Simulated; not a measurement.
```xyz
8
Lattice="4.0872 0.0000 0.0000 0.0000 4.0872 0.0000 0.0000 0.0000 8.9963" Properties=species:S:1:pos:R:3 pbc="T T T"
Sr    0.0000    2.0436    7.6001
Sr    2.0436    0.0000    1.3962
Mn    2.0436    2.0436    4.4981
Mn    0.0000    0.0000    4.4981
P     0.0000    2.0436    3.0678
P     2.0436    0.0000    5.9285
F     2.0436    2.0436    0.0000
F     0.0000    0.0000    0.0000
```

Space group P4/nmm; a structure from a database of computed crystals, not necessarily the ambient phase; started from the database_129 prototype, which need not be the ambient phase; the SCF solution may not be the lowest one; the program warned that another magnetic order may lie lower; spin-polarised.

The calculation used DFT r2SCAN, scalar-relativistic, plane waves, PAW.

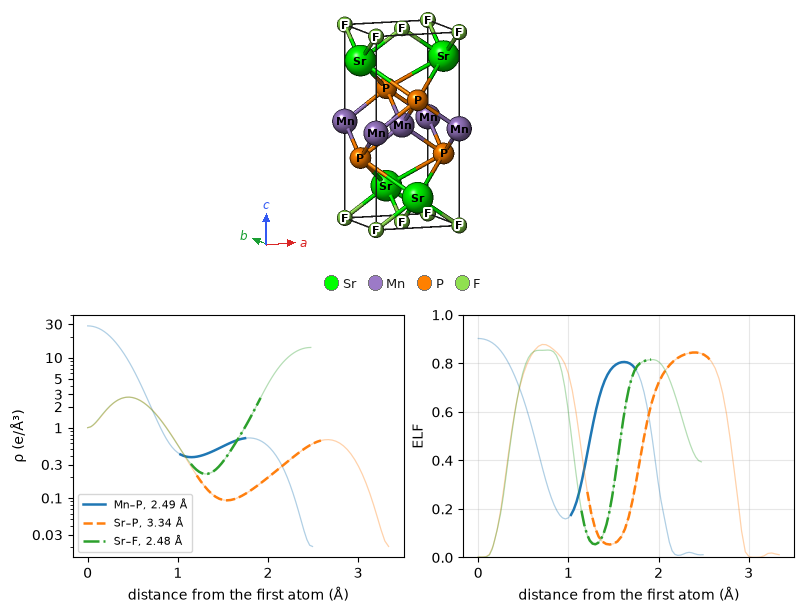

SrMnPF. Valence electron density and ELF along straight lines between neighbouring atoms. Thin, pale parts lie inside the atomic spheres. The structure is drawn too.

The density is the valence pseudo-density of a PAW calculation; it isn't the true density close to the nuclei.

### Compare the contacts.

Mn–P (2.49 Å): ρ is about 0.4 e/Å³ halfway; the ELF peaks at about 0.80 in the valence shell of P, 0.9 Å from its nucleus, and is about 0.50 at the midpoint.
Sr–P (3.34 Å): ρ at the midpoint is about 0.1 e/Å³; the ELF peaks at about 0.85 in the valence shell of P, 0.9 Å from its nucleus, and drops to about 0.05 between the two atoms: no shared electron pair shows on this line.
Sr–F (2.48 Å): ρ is about 0.24 e/Å³ halfway; the ELF is about 0.05 at the midpoint; no shared electron pair shows on this line.

Timing: the r2SCAN cell relaxation behind this (8 atoms in its input) needed 19 min on one thread of AMD EPYC 7R43 (Zen 3), with a peak memory of 1.3 GiB. Command: `dft run input.yaml --threads 1 --pin off --max-ram 2560MiB --backend cpu --events-out ev --progress --plain --runs-dir out`. The host was shared with other jobs. The program was a development build.
